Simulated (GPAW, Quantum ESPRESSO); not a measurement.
Consider KTiS2 (R3m).

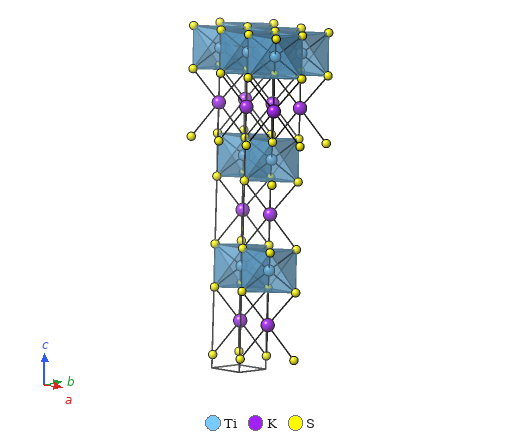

The structure (titanium blue, potassium purple, sulfur yellow). Bonds to atoms that aren't drawn are left out. 2×1×1 conventional cells are drawn. Some periodic images of atoms are drawn too.

```xyz
4
Lattice="1.8250 1.0537 7.3718 -1.8250 1.0537 7.3718 0.0000 -2.1074 7.3718" Properties=species:S:1:pos:R:3 pbc="T T T"
Ti    0.0000    0.0000    0.2919
K     0.0000    0.0000    4.0177
S     0.0000    0.0000    9.0523
S     0.0000    0.0000   13.6631
```

Absorber: atom 1, with 3 S at 2.51 Å and 3 S at 2.52 Å (octahedral, site symmetry 3m). Method: Quantum ESPRESSO XSpectra, LDA, excited-electron core hole (neutral cell), 12-atom cell with 6.3 Å between holes, 5×5×3 k points, dipole transitions, Lorentzian half width 0.47 eV up to 4 eV, rising linearly to 4 eV at 25 eV.

Question: Predict the near-edge structure at the Ti K edge.

Main maxima up to 30 eV above the zero (height): 8.8 eV (1.45) and 19.1 eV (1.41). A K edge sees empty p states. The first eV above the zero hold little dipole weight, as the lowest empty bands are of d character; the main edge, of 4p character, rises through 0.6 near 5 eV above the zero. The total-energy difference is 4971.84 eV. One term is added: -22.68 eV, since the hole is spin-paired here and a spin-polarised one costs that much less in the free atom (computed apart). The photon energy is then 4949.16 eV. The tabulated edge of the element is 4966 eV. The functional leaves an error in such absolute values: in the free atom LDA prices this hole 13.2 eV below PBE (computed apart), and PBE is itself good to a few eV.

The Ti K spectrum (energy from the energy zero of the input (xe0, at the border of filled and empty states); intensity scaled to a mean of 1 over the first 20 eV; the points at xe0, where the cut of filled states can leave a spike, are interpolated; polarised curves are means over the symmetry-equivalent atoms):

| E (eV) | isotropic | ε ⊥ c | ε ∥ c |
| --- | --- | --- | --- |
| -2.0 | 0.03 | 0.03 | 0.03 |
| -0.5 | 0.06 | 0.06 | 0.04 |
| 1.0 | 0.13 | 0.17 | 0.07 |
| 2.5 | 0.16 | 0.17 | 0.14 |
| 4.0 | 0.32 | 0.33 | 0.30 |
| 5.5 | 0.85 | 0.82 | 0.92 |
| 7.0 | 1.16 | 1.18 | 1.11 |
| 8.5 | 1.44 | 1.41 | 1.50 |
| 10.0 | 1.32 | 1.32 | 1.32 |
| 11.5 | 1.18 | 1.19 | 1.16 |
| 13.0 | 1.21 | 1.21 | 1.20 |
| 14.5 | 1.25 | 1.24 | 1.26 |
| 16.0 | 1.30 | 1.29 | 1.32 |
| 17.5 | 1.38 | 1.38 | 1.36 |
| 19.0 | 1.41 | 1.42 | 1.37 |
| 20.5 | 1.40 | 1.41 | 1.37 |
| 22.0 | 1.39 | 1.40 | 1.37 |
| 23.5 | 1.38 | 1.39 | 1.36 |
| 25.0 | 1.36 | 1.37 | 1.34 |
| 26.5 | 1.35 | 1.36 | 1.33 |
| 28.0 | 1.33 | 1.34 | 1.31 |
| 29.5 | 1.30 | 1.30 | 1.30 |
| 31.0 | 1.26 | 1.25 | 1.28 |

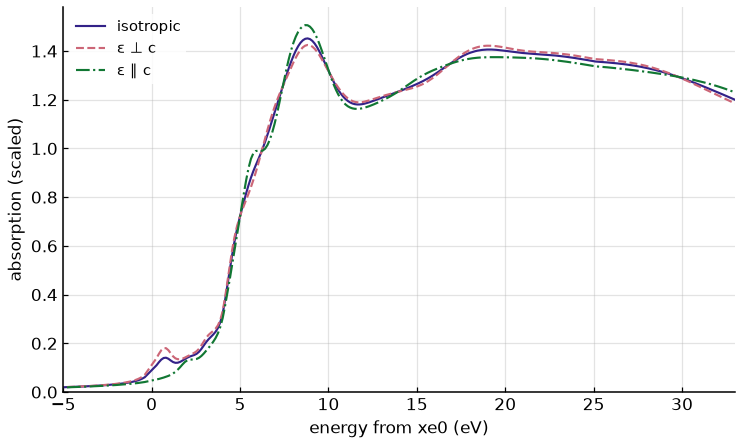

The Ti K edge.

The primitive cell holds an odd number of electrons, so a spin-paired run has to come out metallic; that is right for a metal, but some such compounds are magnetic or distorted insulators. Quadrupole 1s→3d transitions, which feed the pre-edge, are not in the dipole spectrum. The holes are only 6.3 Å apart, so the shape is probably not converged with cell size; no larger cell was run here. Lifetime broadening is put in by hand, and intensities beyond about 20 eV depend on it and on the partial waves. The structure is a computed Materials Project entry and may be a hypothetical form.

Run times and hardware (LDA, KTiS2, cutoff 41 Ry), on shared hosts:

| program | run | atoms | k-mesh | core hole | hardware | wall time |
| --- | --- | --- | --- | --- | --- | --- |
| Quantum ESPRESSO's pw.x | SCF | 4 | 9×9×9 | – | 4 MPI ranks of Arm Neoverse V2 | 47 s |
| Quantum ESPRESSO's pw.x | SCF | 12 | 5×5×4 | XCH | 4 MPI ranks of Arm Neoverse V2 | 1.9 min |
| Quantum ESPRESSO's xspectra.x | a stored spectrum broadened anew | 12 | 5×5×3 | XCH | 1 thread of Arm Neoverse V2 | 4.1 s |

Each time is that of one step. Some steps read the files of earlier runs, which need not all be listed here.

[Banner, clock and machine lines of the logs are left out without a mark of their own.]

[Logs are printed without paths, hosts, clocks, repeated set-up lines and the standing remarks that a program may print on its own settings, such as how far it seeks lower states.]

[Hosts, paths, dates, database ids (printed as entryN), source tags and the programs' standing remarks are cut or masked in the printed files.]

[Lists of maxima count a maximum above −3 eV only where it reaches 4 % of the highest in the window and stands out from its surroundings by 2 % of it (1.5 % where it reaches 55 %); shoulders and weaker maxima are passed over, and of the rest the first, up to two pre-edge ones and the few strongest are named.]

[This study's Quantum ESPRESSO runs used version 7.5.]
